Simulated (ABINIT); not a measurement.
# The band structure of Li₂HfN₂

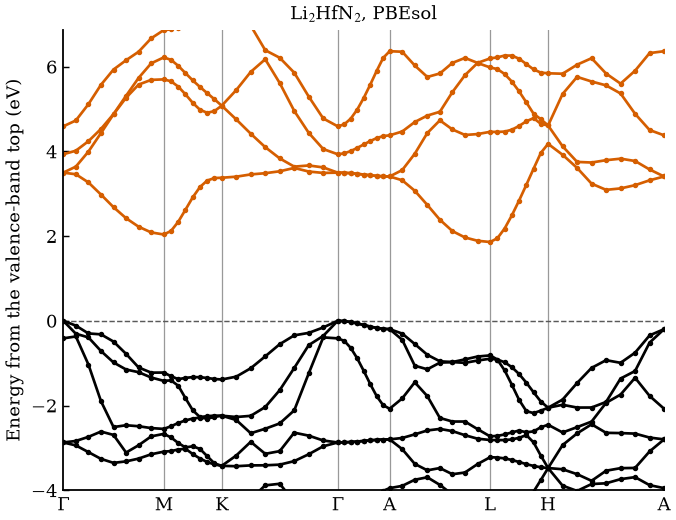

Li₂HfN₂ (space group P3̄m1, No. 164), with a = 3.237 Å and c = 5.424 Å. The plot shows bands computed with PBEsol in ABINIT (a plane-wave cutoff of 980 eV). Dots are the computed points. Zero is the top of the valence band.

On the lines shown, the highest filled state is at Γ, the lowest empty one at L. That makes an indirect gap of 1.86 eV. Vertical transitions start at 2.68 eV, at L. Gaps from PBEsol tend to fall short of measured ones, often by a third or more. No spin–orbit coupling is included, which for Hf changes the bands noticeably. The run says nothing on whether this crystal structure is the stable one.

| point | highest filled (eV) | lowest empty (eV) | difference (eV) |
| --- | --- | --- | --- |
| Γ | 0.00 | 3.50 | 3.50 |
| M | −1.22 | 2.04 | 3.26 |
| K | −1.39 | 3.38 | 4.76 |
| A | −0.20 | 3.41 | 3.60 |
| L | −0.82 | 1.86 | 2.68 |
| H | −2.05 | 4.18 | 6.23 |

Measured cost of this study's runs, whether or not they are used above (ABINIT, PBEsol, Li2HfN2, 5 atoms, cutoff 36 Ha), all on 4 MPI ranks of Intel Xeon Platinum 8488C (Sapphire Rapids), shared host:

| run | k-mesh | wall time |
| --- | --- | --- |
| SCF | 6×6×4 | 23 s |
| bands | – | 33 s |

Each time is that of one step. Some steps read the files of earlier runs, which need not all be listed here.
